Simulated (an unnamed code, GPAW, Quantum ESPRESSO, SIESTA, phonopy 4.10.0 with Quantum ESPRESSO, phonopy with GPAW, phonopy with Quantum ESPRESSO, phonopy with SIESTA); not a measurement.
**Sn (Fd-3m): phonons from several programs**

Wanted: supercells of Sn (Fd-3m) of one size, with several sources of forces.

Program: Quantum ESPRESSO 7.5. Level of theory: DFT LDA, plane waves, GBRV ultrasoft pseudopotentials (first level). Results are calculated unless marked as measured.

The database entry behind the starting cell differs from later determinations by our own check (about 0.3 % short, nanocrystals), so it need not match the best structure at ambient conditions.

## (1) The starting structure

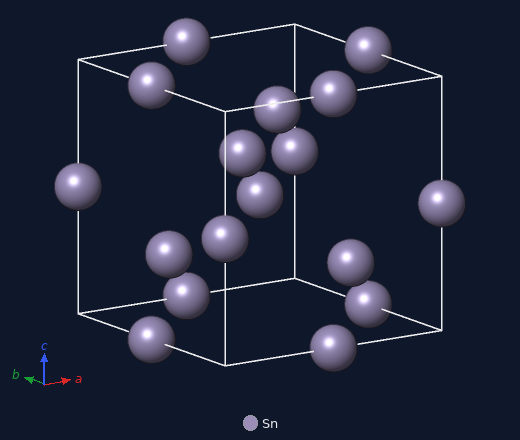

The starting structure, seen from a free direction (tin purple). This picture shows the conventional cell, with its axes. Some periodic images of atoms are drawn too.

## (2) A first look

A cheap run with smearing and empty bands tells whether the crystal has a gap, which sets the smearing width and the k meshes later on.

This step: DFT LDA, scalar-relativistic, plane waves, PAW; PAW set soft_1 (unnamed code).

input.yaml reads:

```yaml
crystal:
  lattice:
    - [0.0, 3.2333428, 3.2333428]
    - [3.2333428, 0.0, 3.2333428]
    - [3.2333428, 3.2333428, 0.0]
  atoms:
    - { symbol: Sn, position: [0.0, 0.0, 0.0] }
    - { symbol: Sn, position: [0.25, 0.25, 0.25] }
kpoints:
  mp_grid: { grid: [6, 6, 6] }
hamiltonian:
  xc: lda
  pseudopotentials: { kind: paw, paw: { folder: soft_1 }, xc_functional: pbe }
scf:
  occupations: { method: gaussian, width: 0.1 }
output:
  forces: true
  stress: true
  eigenvalues: true
```

Command:

```sh
dft run input.yaml --threads 4 --pin off --max-ram 9216MiB --backend cpu --events-out ev --progress --plain --runs-dir out
```

Numbers of over 12 decimals in the logs are rounded to 6 here.

The program printed:

```text
Engine: dft, x86_64-unknown-linux-gnu
Pseudopotentials: kind: paw
Pseudopotential: Sn, paw, valence charge 14, recommended cutoff 420 eV (normal), soft_1/Sn.paw
Functional definition: SPW92
  exchange = slater_x
  correlation = pw_c
Crystal: 2 atoms, lattice volume = 67.606 Å³
Basis set: ecut = 420 eV, 1363 PW (Γ)
Bands: 18, of which v1, the nominal top of the filled ones, is band 14 counted from 1 (13 counted from 0)
Symmetry: 48 space group operations
Space group: Fd-3m (ITA 227), of the structure as read, at distance tolerance 4.1e-5 Å
k-points: 16 of 216
Non-local potential: Sn, projectors of the file, l = 0: 2, l = 1: 2, l = 2: 2, l = 3: 1
PAW form: soft (Blöchl's): semilocal exchange-correlation on the pseudo side does not see the compensation charge
PAW frozen core: Sn, regenerated for the run's functional, and the local potential with it (the file was generated under x = pbe(κ = 0.804, μ = 0.219515), c = pbe(β = 0.066725))
[...]
E_ewald      = -2351.022677
  E_core_change = 0.849782  (= ΣΔE_core)
  E_smearing   = -0.001157  (= −TS)
  E_closure    = -0.000000  (closes the sum)
  Σ components = -11759.113462   (vs F -11759.113462, Δ=0.00e0)
--- Forces (eV/Å), atoms counted from 1 ---
  atom   1  Sn     0.00000000     0.00000000     0.00000000
  atom   2  Sn    -0.00000000     0.00000000    -0.00000000
  max |Σ_I F_I| component: 1.39e-17 eV/Å
--- Stress (GPa, compression-positive) ---
        0.191702       0.000000       0.000000
        0.000000       0.191702       0.000000
       -0.000000       0.000000       0.191702
  P = ⅓ Tr σ = 0.1917 GPa (1.917 kbar)
--- Band table (eV; the first three rows and the last of 16) ---
  k-point 0: bands = [... 10 lower, -3.0459, 6.9108, 7.7803, 7.7803, 7.7803, 9.8421, 9.8421, 9.8421]
  k-point 1: bands = [... 10 lower, -2.7767, 4.8064, 7.3296, 7.3296, 8.1701, 10.4127, 10.4127, 11.0021]
  k-point 2: bands = [... 10 lower, -2.0371, 2.4850, 6.7688, 6.7688, 7.7611, 10.9026, 10.9026, 13.2559]
  k-point 15: bands = [... 10 lower, 0.1189, 0.1189, 4.7271, 4.7271, 9.9313, 9.9313, 13.0279, 13.0279]
[key lines of the parts left out:]
SCF converged after 6 iterations
Free energy (F): -11759.113462 eV
Fermi energy:    7.583767 eV
```

Run time: 0.56 s. Hardware: 4 threads of Intel Xeon at 2.70GHz, shared host; peak memory 0.32 GiB; 1.3 s of CPU time.

Numbers from this step:

```yaml
pressure: 0.1917 GPa
volume_per_atom: 33.80 Å³
gap_on_the_k_mesh: 0 eV
```

No gap opens on this mesh, so smearing is kept; the start stands at 0.19 GPa.

## (3) The level's own cell, Quantum ESPRESSO LDA

A level has its own equilibrium cell, which is sought here; levels that aren't relaxed below take the first one's cell. Plane waves with GBRV ultrasoft potentials: the basis doesn't move with the atoms and converges with the cutoff.

This step: DFT LDA, plane waves, GBRV ultrasoft pseudopotentials (Quantum ESPRESSO 7.5).

relax.py reads:

```python
import os
import numpy as np
from ase.io import read, write
from ase.calculators.espresso import Espresso, EspressoProfile
from ase.constraints import FixSymmetry
from ase.optimize import BFGS
from ase.filters import FrechetCellFilter

def calculator(label):
    return Espresso(profile=EspressoProfile(command='mpirun -n 4 pw.x -nk 4', pseudo_dir=os.path.abspath('pseudo')), directory=label,
                    pseudopotentials={'Sn': 'Sn.upf'}, kpts=(12, 12, 12),
                    input_data=dict(ecutwfc=54.0, ecutrho=324.0, occupations='smearing', smearing='fd', degauss=0.00735, conv_thr=1e-10,
                                    mixing_beta=0.7, electron_maxstep=200, tprnfor=True, tstress=True, disk_io='none'))

atoms = read('POSCAR')
atoms.set_constraint(FixSymmetry(atoms, symprec=1e-3))
atoms.calc = calculator('relax')
opt = BFGS(FrechetCellFilter(atoms), trajectory='relax.traj')
if not opt.run(fmax=0.002, steps=80):
    raise RuntimeError('relaxation not converged')
print('cell', atoms.cell.cellpar().round(4), 'volume per atom', round(atoms.get_volume() / len(atoms), 4))
```

POSCAR reads:

```
Sn
 1.0000000000000000
     0.0000000000000000    3.2333428000000000    3.2333428000000000
     3.2333428000000000    0.0000000000000000    3.2333428000000000
     3.2333428000000000    3.2333428000000000    0.0000000000000000
 Sn 
   2
Direct
  0.0000000000000000  0.0000000000000000 -0.0000000000000000
  0.2500000000000000  0.2500000000000000  0.2500000000000000
```

Command:

```sh
python relax.py
```

The program printed:

```text
[clock times left out]
Step          Energy          fmax
BFGS:    0    -4323.922413        0.229670
BFGS:    1    -4323.921915        0.181599
BFGS:    2    -4323.915923        0.004062
BFGS:    3    -4323.916132        0.002153
BFGS:    4    -4323.916391        0.003247
BFGS:    5    -4323.916178        0.001274
cell [ 4.5378  4.5378  4.5378 60.     60.     60.    ] volume per atom 33.0369
```

The steps of the relaxation:

```
step  energy less that of the first step (eV)  volume (Å³)
   1                                   0.0000        67.61
   2                                   0.0005        67.27
   3                                   0.0065        66.03
   4                                   0.0063        66.06
   5                                   0.0060        66.09
   6                                   0.0062        66.07
```

```
conventional cell, symmetrised  before  after  change
                         a (Å)   6.467  6.417  -0.8 %
                         b (Å)   6.467  6.417  -0.8 %
                         c (Å)   6.467  6.417  -0.8 %
              volume (Å³/atom)   33.80  33.04  -2.3 %
```

Final coordinates:

```xyz
2
Lattice="0.0000 3.2087 3.2087 3.2087 0.0000 3.2087 3.2087 3.2087 0.0000" Properties=species:S:1:pos:R:3 pbc="T T T"
Sn    0.0000    0.0000    0.0000
Sn    1.6044    1.6044    1.6044
```

Worked out from the results:

```yaml
volume_per_atom: 33.04 Å³
```

The energy was lower at 67.6 Å³ than at the end (66.1 Å³): at this cutoff Pulay stress pulls the cell too small.

## (4) Forces on displaced supercells, Quantum ESPRESSO LDA (own cell)

Moving one atom of a 2×2×2 supercell by 0.02 Å and reading all forces gives a row of force constants; symmetry keeps the number of cells small.

forces.py reads:

```python
import os
import numpy as np
from ase.io import read, write
from ase.calculators.espresso import Espresso, EspressoProfile
from glob import glob

def calculator(label):
    return Espresso(profile=EspressoProfile(command='mpirun -n 4 pw.x -nk 4', pseudo_dir=os.path.abspath('pseudo')), directory=label,
                    pseudopotentials={'Sn': 'Sn.upf'}, kpts=(5, 5, 5),
                    input_data=dict(ecutwfc=40.0, ecutrho=240.0, occupations='smearing', smearing='fd', degauss=0.00735, conv_thr=1e-10,
                                    mixing_beta=0.7, electron_maxstep=200, tprnfor=True, tstress=False, disk_io='none'))

forces = []
for name in sorted(glob('POSCAR-*')):
    atoms = read(name, format='vasp')
    atoms.calc = calculator(name.replace('POSCAR', 'disp'))
    forces.append(atoms.get_forces())
    print(name, 'energy', round(atoms.get_potential_energy(), 6), 'eV  largest force', round(float(abs(forces[-1]).max()), 5), 'eV/A', flush=True)
np.save('forces.npy', np.array(forces))
```

POSCAR reads:

```
Sn
 1.0000000000000000
     0.0000000000000000    3.2087302999999996    3.2087303000000005
     3.2087302999999996    0.0000000000000000    3.2087303000000000
     3.2087302999999996    3.2087302999999991    0.0000000000000000
 Sn 
   2
Direct
  0.0000000000000000  0.0000000000000000  0.0000000000000000
  0.2500000000000000  0.2500000000000000  0.2500000000000000
```

displace.py reads:

```python
import phonopy
from phonopy.interface.calculator import read_crystal_structure, write_supercells_with_displacements

cell, info = read_crystal_structure('POSCAR', interface_mode='vasp')
ph = phonopy.Phonopy(cell, supercell_matrix=[2, 2, 2], primitive_matrix='P')
ph.generate_displacements(distance=0.02)
write_supercells_with_displacements('vasp', ph.supercell, ph.supercells_with_displacements)
ph.save('phonopy_disp.yaml')
print(len(ph.supercells_with_displacements), 'displaced supercells of', len(ph.supercell), 'atoms')
```

Command:

```sh
python displace.py
python forces.py
```

The program printed:

```text
POSCAR-001 energy -34589.336682 eV  largest force 0.1237 eV/A
```

The largest force component is 0.12 eV/Å. The forces are taken at 40 Ry, well under the cutoff of the relaxation, so they carry a larger basis error.

## (5) From forces to phonons, Quantum ESPRESSO LDA (own cell)

Forces over shifts give the constants, symmetry fills in the rest, and the drift of the forces is removed so that the acoustic modes vanish at Γ. Only wavevectors that fit the supercell are exact.

phonons.py reads:

```python
import numpy as np
import phonopy

ph = phonopy.load('phonopy_disp.yaml', produce_fc=False, is_nac=False)
f = np.load('forces.npy')
ph.forces = f - f.mean(axis=1, keepdims=True)
ph.produce_force_constants()
ph.symmetrize_force_constants()
ph.run_mesh([2, 2, 2], is_gamma_center=True)
for q, w, x in zip(ph.mesh.qpoints, ph.mesh.weights, ph.mesh.frequencies):
    print('q', np.round(q, 4), 'weight', w, 'THz', np.round(x, 3))
ph.run_mesh([15, 15, 15], is_gamma_center=True)
ph.run_thermal_properties(temperatures=[100, 300], cutoff_frequency=0.05)
for t, F, S, C in zip(*ph.thermal_properties.thermal_properties):
    print(f'T {t:.0f} K  F {F:.3f} kJ/mol  S {S:.3f} J/K/mol  Cv {C:.3f} J/K/mol')
```

Command:

```sh
python phonons.py
```

The program printed:

```text
q [0. 0. 0.] weight 1 THz [-0.     0.     0.     5.747  5.747  5.747]
q [-0.5  0.   0. ] weight 4 THz [0.884 0.884 3.998 4.97  5.786 5.786]
q [-0.5 -0.5  0. ] weight 3 THz [0.985 0.985 4.676 4.676 5.65  5.65 ]
T 100 K  F 2.573 kJ/mol  S 39.778 J/K/mol  Cv 37.025 J/K/mol
T 300 K  F -10.894 kJ/mol  S 88.086 J/K/mol  Cv 48.031 J/K/mol
```

Numbers from this step:

```yaml
share_of_modes_beyond_3i_cm_minus1_on_the_dense_interpolated_mesh: 0
mean_frequency: 124.7 cm⁻¹
debye_temperature_second_moment: 263 K
logarithmic_mean_frequency: 98.8 cm⁻¹
lowest_frequency_on_the_path: 0 cm⁻¹
highest_optical_zone_centre_mode_no_lo_to_term: 191.7 cm⁻¹
lowest_optical_zone_centre_mode: 191.7 cm⁻¹
lowest_mode_on_the_q_mesh_acoustic_ones_at_the_zone_centre_apart: 29.49 cm⁻¹
zero_point_energy_per_atom: 23.18 meV
heat_capacity_at_300_k: 24.02 J/(mol atoms K)
vibrational_entropy_at_300_k: 44.06 J/(mol atoms K)
```

No LO-TO term; unit eigenvectors of the mass-weighted matrix. Modes at Γ:

```
mode  frequency (cm⁻¹)  symmetry
   1               0.0       T1u
   2               0.0       T1u
   3               0.0       T1u
   4             191.7       T2g
   5             191.7       T2g
   6             191.7       T2g
```

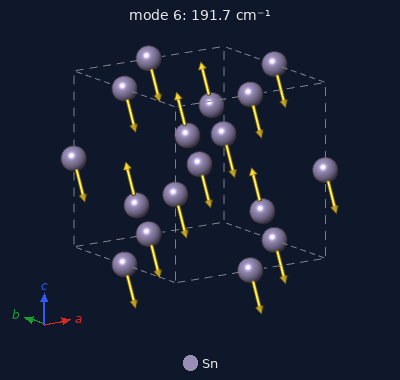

Displacement patterns of mode 6 at Γ; arrows are exaggerated. Some periodic images of atoms are drawn too.

Frequencies (cm⁻¹) at each irreducible wavevector; negative means imaginary. Frequencies by wavevector:

```
q (fractions)  star  mode 1  mode 2  mode 3  mode 4  mode 5  mode 6
        0 0 0     1       0       0       0   191.7   191.7   191.7
     -0.5 0 0     4   29.49   29.49   133.3   165.8     193     193
  -0.5 -0.5 0     3   32.85   32.85     156     156   188.5   188.5
```

Phonopy, no LO-TO term. The phonon branches at the labelled points (cm⁻¹):

```
    point  branch 1  branch 2  branch 3  branch 4  branch 5  branch 6
        Γ         0         0         0       192       192       192
        X        33        33       156       156       188       188
        U        33        66       142       154       190       192
jump to K        33        66       142       154       190       192
        Γ         0         0         0       192       192       192
        L        30        30       133       166       193       193
        W        57        57       146       146       191       191
        X        33        33       156       156       188       188
```

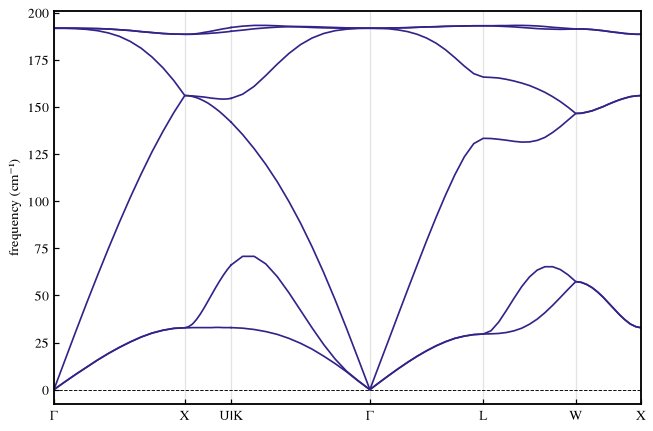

Phonon branches along the path.

Harmonic thermodynamic functions per atom, summed by phonopy over a mesh off the zone centre; melting is ignored. Thermodynamic functions:

```
T (K)  F_vib (meV/atom)  S (J/mol-atom/K)  C_V (J/mol-atom/K)
    0             23.18                 0                   0
   50             21.05             9.639               11.02
  100             13.32              19.9               18.52
  200            -15.49             34.51               22.95
  300             -56.5             44.06               24.02
  400              -106             51.03               24.41
  500            -161.8             56.51                24.6
  600            -222.7                61               24.71
  700              -288             64.81               24.77
  800            -356.9             68.12               24.81
  900            -429.1             71.05               24.84
 1000            -504.1             73.67               24.86
```

The lowest mode on the 2×2×2 mesh, acoustic ones at Γ apart, lies at 29 cm⁻¹.

## (6) The level's own cell, GPAW LDA

A level has its own equilibrium cell, which is sought here; levels that aren't relaxed below take the first one's cell. Plane waves don't move with the atoms and converge with the cutoff; the PAW setups add fixed atomic parts.

This step: DFT LDA, scalar-relativistic, plane waves, GPAW PAW setups (GPAW 26.7.0).

relax.py reads:

```python
import os
import numpy as np
from ase.io import read, write
from gpaw import GPAW, PW, FermiDirac
from ase.constraints import FixSymmetry
from ase.optimize import BFGS
from ase.filters import FrechetCellFilter

def calculator(label):
    return GPAW(mode=PW(650), xc='LDA', kpts={'size': (12, 12, 12), 'gamma': True}, occupations=FermiDirac(0.1),
                convergence={'forces': 1e-4, 'density': 1e-7}, maxiter=200, txt=label + '.txt')

atoms = read('POSCAR')
atoms.set_constraint(FixSymmetry(atoms, symprec=1e-3))
atoms.calc = calculator('relax')
opt = BFGS(FrechetCellFilter(atoms), trajectory='relax.traj')
if not opt.run(fmax=0.002, steps=80):
    raise RuntimeError('relaxation not converged')
print('cell', atoms.cell.cellpar().round(4), 'volume per atom', round(atoms.get_volume() / len(atoms), 4))
```

POSCAR is that of step 4.

Command:

```sh
mpirun -n 4 gpaw python relax.py
```

The program printed:

```text
[clock times left out]
Step          Energy          fmax
BFGS:    0       -9.428292        0.193527
BFGS:    1       -9.429728        0.152073
BFGS:    2       -9.432099        0.004105
BFGS:    3       -9.432101        0.000092
cell [ 4.5679  4.5679  4.5679 60.     60.     60.    ] volume per atom 33.697
cell [ 4.5679  4.5679  4.5679 60.     60.     60.    ] volume per atom 33.697
cell [ 4.5679  4.5679  4.5679 60.     60.     60.    ] volume per atom 33.697
cell [ 4.5679  4.5679  4.5679 60.     60.     60.    ] volume per atom 33.697
```

The steps of the relaxation:

```
step  energy less that of the first step (eV)  volume (Å³)
   1                                   0.0000        66.07
   2                                  -0.0014        66.35
   3                                  -0.0038        67.37
   4                                  -0.0038        67.39
```

```
conventional cell, symmetrised  before  after  change
                         a (Å)   6.417  6.460  +0.7 %
                         b (Å)   6.417  6.460  +0.7 %
                         c (Å)   6.417  6.460  +0.7 %
              volume (Å³/atom)   33.04  33.70  +2.0 %
```

The relaxed structure:

```
Sn
1.0
     0.00000    3.22996    3.22996
     3.22996    0.00000    3.22996
     3.22996    3.22996    0.00000
Sn
2
Cartesian
  0.0000 0.0000 0.0000
  1.6150 1.6150 1.6150
```

Worked out from the results:

```yaml
volume_per_atom: 33.70 Å³
```

Its volume is 2.0 % above that of the first level. The cutoff is raised for this step, since the stress converges more slowly than the forces and a low one would shrink the cell.

## (7) Forces on displaced supercells, GPAW LDA (own cell)

forces.py reads:

```python
import os
import numpy as np
from ase.io import read, write
from gpaw import GPAW, PW, FermiDirac
from glob import glob
from ase.parallel import parprint, world

def calculator(label):
    return GPAW(mode=PW(600), xc='LDA', kpts={'size': (5, 5, 5), 'gamma': True}, occupations=FermiDirac(0.1),
                convergence={'forces': 1e-4, 'density': 1e-7}, maxiter=200, txt=label + '.txt')

forces = []
for name in sorted(glob('POSCAR-*')):
    atoms = read(name, format='vasp')
    atoms.calc = calculator(name.replace('POSCAR', 'disp'))
    forces.append(atoms.get_forces())
    parprint(name, 'energy', round(atoms.get_potential_energy(), 6), 'eV  largest force', round(float(abs(forces[-1]).max()), 5), 'eV/A', flush=True)
if world.rank == 0:
    np.save('forces.npy', np.array(forces))
```

POSCAR reads:

```
Sn
 1.0000000000000000
     0.0000000000000000    3.2299587999999986    3.2299587999999981
     3.2299587999999986    0.0000000000000000    3.2299587999999986
     3.2299587999999986    3.2299587999999986    0.0000000000000000
 Sn 
   2
Direct
  0.0000000000000000  0.0000000000000000 -0.0000000000000000
  0.2500000000000000  0.2500000000000000  0.2500000000000000
```

displace.py is that of step 4.

Command:

```sh
python displace.py
mpirun -n 4 gpaw python forces.py
```

The program printed:

```text
POSCAR-001 energy -75.415454 eV  largest force 0.11585 eV/A
```

Numbers from this step:

```yaml
net_force_left_over_by_displaced_cell: 0 eV/Å
```

The largest force component is 0.12 eV/Å.

(Part 1 of 3 ends here.)

[Host names and launcher messages were left out of these logs when they were recorded.]

[Logs are printed without paths, hosts, clocks, repeated set-up lines and the standing remarks that a program may print on its own settings, such as how far it seeks lower states.]

[Hosts, paths, dates, database ids (printed as entryN), source tags and the programs' standing remarks are cut or masked in the printed files.]
